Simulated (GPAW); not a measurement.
# Cost against accuracy in the optics of AlN

Aim: to see which settings the spectrum of AlN depends on, and what each costs.

Main program and level: GPAW 26.7.0; DFT, PBE, plane-wave PAW (GPAW data sets), scalar-relativistic, RPA, optical limit.

## 1. Starting point

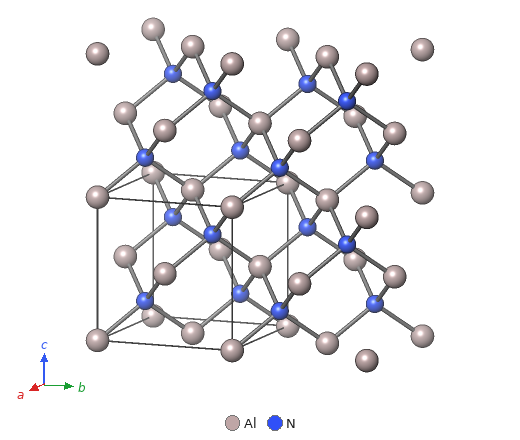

Start, viewed slightly off an axis; aluminium light grey, nitrogen blue. 1×2×2 cells are drawn. This picture shows the conventional cell, with its axes. Bonds to atoms that aren't drawn are left out. Some periodic images of atoms are drawn too.

## 2. Ground state

First the ground state: is it a metal or has it a gap?

This step: DFT, PBE, plane-wave PAW (GPAW data sets), scalar-relativistic, ground state (GPAW 26.7.0).

Input file gs.py:

```python
from ase import Atoms
from ase.dft.bandgap import bandgap
from gpaw import GPAW, PW, FermiDirac

atoms = Atoms(['Al', 'N'],
              cell=[[0.000000000000, 2.183993559600, 2.183993559600],
                    [2.183993559600, 0.000000000000, 2.183993559600],
                    [2.183993559600, 2.183993559600, 0.000000000000]],
              scaled_positions=[[0.000000000000, 0.000000000000, 0.000000000000],
                                [0.250000000000, 0.250000000000, 0.250000000000]],
              pbc=[True, True, True])
atoms.calc = GPAW(mode=PW(500), xc='PBE', kpts={'size': (9, 9, 9), 'gamma': True},
                  occupations=FermiDirac(0.05), maxiter=150, txt='gs.txt')
print('energy (eV)', atoms.get_potential_energy())
print('Fermi level (eV)', atoms.calc.get_fermi_level())
print('valence electrons', atoms.calc.get_number_of_electrons())
print('gap (eV)', bandgap(atoms.calc, output=None)[0])
print('direct gap (eV)', bandgap(atoms.calc, direct=True, output=None)[0])
atoms.calc.write('gs.gpw')
```

On the command line:

```bash
$ OMP_NUM_THREADS=1 python gs.py
```

Numbers of over 12 decimals in the logs are rounded to 6 here.

The log of the run:

```text
__  _  _
 | _ |_)|_||  |
 |__||  | ||/\| - 26.7.0

Versions:
  Python: 3.12.14
  ASE:    3.29.0
  Numpy:  2.5.5
  Scipy:  1.18.1
  Libxc:  7.0.0

Input parameters:
  mode=PW(ecut=500.0),
  kpts=MonkhorstPack(size=(9, 9, 9), gamma=True),
  maxiter=150,
  occupations=Occupations(name='fermi-dirac', width=0.05, fixmagmom=False),
  xc=XC(name='PBE')

Diagonalizing LCAO Hamiltonian
Converting LCAO to pw mode

           N
[...]
|          6 |        18.554 |     0.000 |
|          7 |        18.554 |     0.000 |

Gap: 3.463 eV
Transition (v -> c):
  (s=0, k=0, n=3, [0.00, 0.00, 0.00]) -> (s=0, k=30, n=4, [0.44, 0.44, 0.00])
Direct/indirect transitions are different
Direct gap: 4.111 eV
Transition at: (s=0, k=0, n=3, [0.00, 0.00, 0.00])

--- standard output ---
energy (eV) -14.211698
Fermi level (eV) 6.986134
valence electrons 8.0
gap (eV) 3.462880
direct gap (eV) 4.110783
[key lines of the parts left out:]
Converged in 8 steps
Free energy:     -14.211698
dipole moment: (-8.615108, -8.615108, -8.615108)  # |e|*Ang
```

The job ended after 3 s (1 thread of Arm Neoverse V2, shared host; peak memory 0.12 GiB).

This step gave:

- energy: -14.21 eV
- Fermi energy: 6.986 eV
- gap on the k-mesh: 3.463 eV
- direct gap on the mesh: 4.111 eV
- electrons: 8

There is a gap, 3.46 eV on this mesh (points off the mesh can give less), so no carriers' term is needed.

## 3. Bands for the response

The response needs many more empty bands than the density does.

This step: DFT, PBE, plane-wave PAW (GPAW data sets), scalar-relativistic, bands at fixed density (GPAW 26.7.0).

Input file nscf.py:

```python
from ase.dft.bandgap import bandgap
from gpaw import GPAW, FermiDirac

calc = GPAW('gs.gpw').fixed_density(kpts={'size': (14, 14, 14), 'gamma': True}, nbands=23, convergence={'bands': 17},
                                    occupations=FermiDirac(0.001), txt='nscf.txt')
print('gap (eV)', bandgap(calc, output=None)[0])
print('direct gap (eV)', bandgap(calc, direct=True, output=None)[0])
print('top band over the Fermi level (eV)', min(calc.get_eigenvalues(kpt=k)[16] for k in range(len(calc.get_ibz_k_points()))) - calc.get_fermi_level())
calc.write('full.gpw', mode='all')
```

On the command line:

```bash
$ OMP_NUM_THREADS=1 python nscf.py
```

The log of the run:

```text
Diagonalizing LCAO Hamiltonian
Converting LCAO to pw mode
convergence criteria:
- Maximum integral of absolute [eigenst]ate change: 4e-08 eV^2 / valence electron
maximum number of iterations: 150

SCF iterations
|iter     |      energy | eigst |  dens |
|iter:   1||             | +3.04 |       |
|iter:   2||             | +1.30 |       |
|iter:   3||             | -1.19 |       |
|iter:   4||             | -2.97 |       |
|iter:   5||             | -5.10 |       |
|iter:   6||             | -6.73 |       |
|iter:   7||             | -7.72c|       |
SCF steps: 7
  __  _  _
 | _ |_)|_||  |
 |__||  | ||/\| - 26.7.0

Versions:
  Python: 3.12.14
  ASE:    3.29.0
  Numpy:  2.5.5
  Scipy:  1.18.1
  Libxc:  7.0.0

Input parameters:
  mode=PW(ecut=500.0),
  convergence={'bands': 17},
  gpts=array([16, 16, 16]),
  kpts=MonkhorstPack(size=(14, 14, 14), gamma=True),
  maxiter=150,
  nbands=23,
  occupations=Occupations(name='fermi-dirac', width=0.001, fixmagmom=False),
  parallel={},
  xc=XC(name='PBE')

--- standard output ---
gap (eV) 3.278063
direct gap (eV) 4.110783
top band over the Fermi level (eV) 29.979854
```

The job ended after 12 s (1 thread; peak memory 0.16 GiB).

This step gave:

| Property | Result |
| --- | --- |
| gap on the k-mesh | 3.278 eV |

## 4. Dielectric function, RPA

Local fields let the induced charge screen the field inside the cell, which as a rule lowers ε, most along directions where the density is uneven.

This step: DFT, PBE, plane-wave PAW (GPAW data sets), scalar-relativistic, RPA, optical limit (GPAW 26.7.0).

Input file df.py:

```python
from gpaw.response.df import DielectricFunction

df = DielectricFunction('full.gpw', frequencies={'type': 'nonlinear', 'domega0': 0.03, 'omega2': 8},
                        ecut=60,
                        eta=0.1,
                        nbands=17,
                        txt='df.txt')
for direction in ['x']:
    df.get_dielectric_function(xc='RPA', direction=direction, filename=f'df_{direction}.csv')
```

On the command line:

```bash
$ OMP_NUM_THREADS=1 python df.py
```

The log of the run:

```text
Using integrator: PointIntegrator
NonLinearFrequencyDescriptor(from 0.000 to 50.622 eV, 467 points)
Nonperiodic BCs:  [False False False]
Using integrator: PointIntegrator
NonLinearFrequencyDescriptor(from 0.000 to 50.622 eV, 467 points)
Nonperiodic BCs:  [False False False]

Calculating chi0 body with:
    Ground state adapter containing:
    Number of spins: 1
    Number of kpoints: 2744
    Number of irreducible kpoints: 104
    Number of completely occupied states: 4
    Number of partially occupied states: 4

    Linear response parametrization:
    q_c: [0.0, 0.0, 0.0]
[...]
Calculating chi0 optical extensions with:
    Ground state adapter containing:
    Number of spins: 1
    Number of kpoints: 2744
    Number of irreducible kpoints: 104
    Number of completely occupied states: 4
    Number of partially occupied states: 4

    Linear response parametrization:
    Number of frequency points: 467
    Planewave cutoff: 60.0
    Number of bands: 17
    Number of planewaves: 15
    Broadening (eta): 0.1
Integrating chi0 head and wings.

Symmetries of q_c:
    Direct symmetries (Uq -> q): 24
    Indirect symmetries (TUq -> q): 24
In total 48 allowed symmetries.

104 groups of equivalent kpoints. 96.209913% reduction.

Integral kind: spectral function wings
```

The job ended after 2.8 s (1 thread; peak memory 0.2 GiB).

Read-outs, printed or worked out from the files:

- electronic dielectric constant ε∞, mean over x, y and z (by symmetry where fewer were run): 4.421
- main peak of Im epsilon, first axis: 7.288 eV

The Im ε, E ∥ x has structure finer than the step of the table below, so its rows give means over 1 eV, whole bins alone (the curve runs from 0 to 21.9 eV). Peaks (eV: height): 7.3: 8.04, 8.0: 8.03, 10.0: 4.69, 11.0: 4.82, 13.2: 4.84.

Values under the direct gap are tails of Lorentzian lines. Im ε, E ∥ x against photon energy; means over each step:

| photon energy (eV) | Im ε, E ∥ x |
| --- | --- |
| 1 | 0.0112 |
| 2 | 0.0260 |
| 3 | 0.0546 |
| 4 | 0.287 |
| 5 | 1.65 |
| 6 | 3.81 |
| 7 | 6.36 |
| 8 | 6.36 |
| 9 | 2.98 |
| 10 | 4.05 |
| 11 | 4.17 |
| 12 | 3.92 |
| 13 | 4.44 |
| 14 | 3.16 |
| 15 | 2.54 |
| 16 | 1.49 |
| 17 | 1.04 |
| 18 | 0.786 |
| 19 | 0.510 |
| 20 | 0.410 |
| 21 | 0.365 |

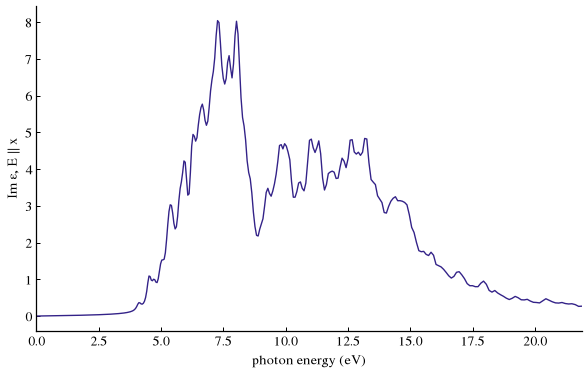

Im ε, E ∥ x against photon energy.

## 5. ALDA kernel

The adiabatic LDA kernel adds short-range exchange and correlation to the response; in crystals it binds no excitons.

This step: DFT, PBE, plane-wave PAW (GPAW data sets), scalar-relativistic, linear-response TDDFT with the ALDA kernel, optical limit (GPAW 26.7.0).

df.py, as its differences from that of step 4:

```diff
@@ -8,2 +8,2 @@
 for direction in ['x']:
-    df.get_dielectric_function(xc='RPA', direction=direction, filename=f'df_{direction}.csv')
+    df.get_dielectric_function(xc='ALDA', direction=direction, filename=f'df_{direction}.csv')
```

On the command line:

```bash
$ OMP_NUM_THREADS=1 python df.py
```

The log of the run:

```text
Using integrator: PointIntegrator
NonLinearFrequencyDescriptor(from 0.000 to 50.622 eV, 467 points)
Nonperiodic BCs:  [False False False]
Using integrator: PointIntegrator
NonLinearFrequencyDescriptor(from 0.000 to 50.622 eV, 467 points)
Nonperiodic BCs:  [False False False]

Calculating chi0 body with:
    Ground state adapter containing:
    Number of spins: 1
    Number of kpoints: 2744
    Number of irreducible kpoints: 104
    Number of completely occupied states: 4
    Number of partially occupied states: 4

    Linear response parametrization:
    q_c: [0.0, 0.0, 0.0]
[...]
Calculating chi0 optical extensions with:
    Ground state adapter containing:
    Number of spins: 1
    Number of kpoints: 2744
    Number of irreducible kpoints: 104
    Number of completely occupied states: 4
    Number of partially occupied states: 4

    Linear response parametrization:
    Number of frequency points: 467
    Planewave cutoff: 60.0
    Number of bands: 17
    Number of planewaves: 15
    Broadening (eta): 0.1
Integrating chi0 head and wings.

Symmetries of q_c:
    Direct symmetries (Uq -> q): 24
    Indirect symmetries (TUq -> q): 24
In total 48 allowed symmetries.

104 groups of equivalent kpoints. 96.209913% reduction.

Integral kind: spectral function wings
```

It took 3.2 s on 1 thread; peak memory 0.28 GiB.

Read-outs, printed or worked out from the files:

| Item | Value |
| --- | --- |
| electronic dielectric constant ε∞, mean over x, y and z (by symmetry where fewer were run) | 4.517 |
| main peak of Im epsilon, first axis | 7.278 eV |

The Im ε has structure finer than the step of the table below, so its rows give means over 1 eV, whole bins alone (the curve runs from 0 to 21.9 eV). Peaks (eV: height): base run 7.3: 8.04, 8.0: 8.03, 10.0: 4.69, 11.0: 4.82, 13.2: 4.84; ALDA kernel 5.9: 4.47, 7.3: 8.17, 8.0: 8.16, 9.8: 4.65, 11.3: 5.34, 12.6: 5.32.

The runs together. The Im ε by photon energy; means over each step:

| photon energy (eV) | base run | ALDA kernel |
| --- | --- | --- |
| 1 | 0.0112 | 0.0115 |
| 2 | 0.0260 | 0.0269 |
| 3 | 0.0546 | 0.0563 |
| 4 | 0.287 | 0.292 |
| 5 | 1.65 | 1.70 |
| 6 | 3.81 | 4.02 |
| 7 | 6.36 | 6.56 |
| 8 | 6.36 | 6.44 |
| 9 | 2.98 | 3.07 |
| 10 | 4.05 | 4.01 |
| 11 | 4.17 | 4.55 |
| 12 | 3.92 | 4.36 |
| 13 | 4.44 | 4.68 |
| 14 | 3.16 | 3.17 |
| 15 | 2.54 | 2.38 |
| 16 | 1.49 | 1.41 |
| 17 | 1.04 | 0.995 |
| 18 | 0.786 | 0.734 |
| 19 | 0.510 | 0.476 |
| 20 | 0.410 | 0.394 |
| 21 | 0.365 | 0.351 |

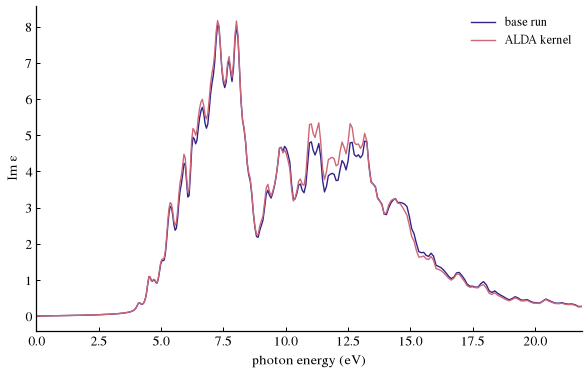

Im ε, plotted against photon energy.

ε∞ goes from 4.42 to 4.52 and the main peak hardly moves (7.288 to 7.278 eV), at about the same cost with the bands' step included (this step alone took 3.2 s, against 2.8 s).

## 6. What came out

* electronic dielectric constant ε∞, mean over x, y and z (by symmetry where fewer were run) (RPA): 4.42
* main peak of Im epsilon, first axis: 7.29 eV

**Reading.** ε∞ moves in “ALDA kernel” (+2 %). On the mesh the gap is 3.28 eV and the least direct gap 4.11 eV, so on this mesh the band edges lie at different points. In the base spectrum excitons and phonon-assisted transitions are missing; PBE gaps are as a rule too small, which pulls the onset down and ε∞ up. The sum runs over mesh points, so small or evenly spaced maxima can still be ripples of the mesh.

[Machine, clock and banner lines and Python warnings are left out of the logs.]

[Logs are printed without paths, hosts, clocks, repeated set-up lines and the standing remarks that a program may print on its own settings, such as how far it seeks lower states.]

[Hosts, paths, dates, database ids (printed as entryN), source tags and the programs' standing remarks are cut or masked in the printed files.]
